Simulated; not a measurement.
# Phonons of KF

Carobbiite (KF) in the cubic space group Fm3̄m, a = 5.162 Å. The plot shows phonons computed with LDA from force constants that density-functional perturbation theory gave on 4 × 4 × 4 wavevectors (a plane-wave cutoff of 420 eV and 8 × 8 × 8 k-points), at the computed lattice constants. The density of states is smoothed a little.

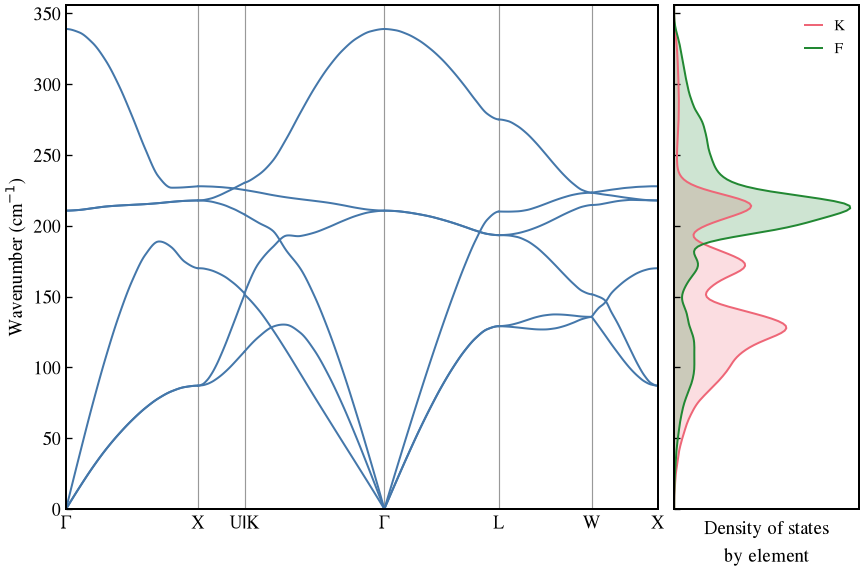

In the lowest 30 % of the frequency range K has 71 % of the density of states, in the highest quarter F has 82 %. The density of states peaks near 214 cm⁻¹; half of all modes lie below 191 cm⁻¹. Along Γ–X, for example, the two lowest branches coincide: they are the transverse acoustic pair, which reaches 87.1 cm⁻¹ at X. At 300 K the thermal energy kT corresponds to 209 cm⁻¹; the harmonic heat capacity then reaches 94 % of the classical 3R per mole of atoms. The zero-point energy comes to 33.1 meV per atom. Close to Γ the long-range electric field of the longitudinal optical vibrations matters: towards X the highest mode starts at 339 cm⁻¹, while without that field no zone-centre mode would lie above 211 cm⁻¹.

Measured cost: 34 s on 4 threads of Arm Neoverse V2, shared host (DFPT phonons, LDA, KF, 2 atoms, k-mesh 8×8×8, cutoff 420 eV, q-mesh 4×4×4).
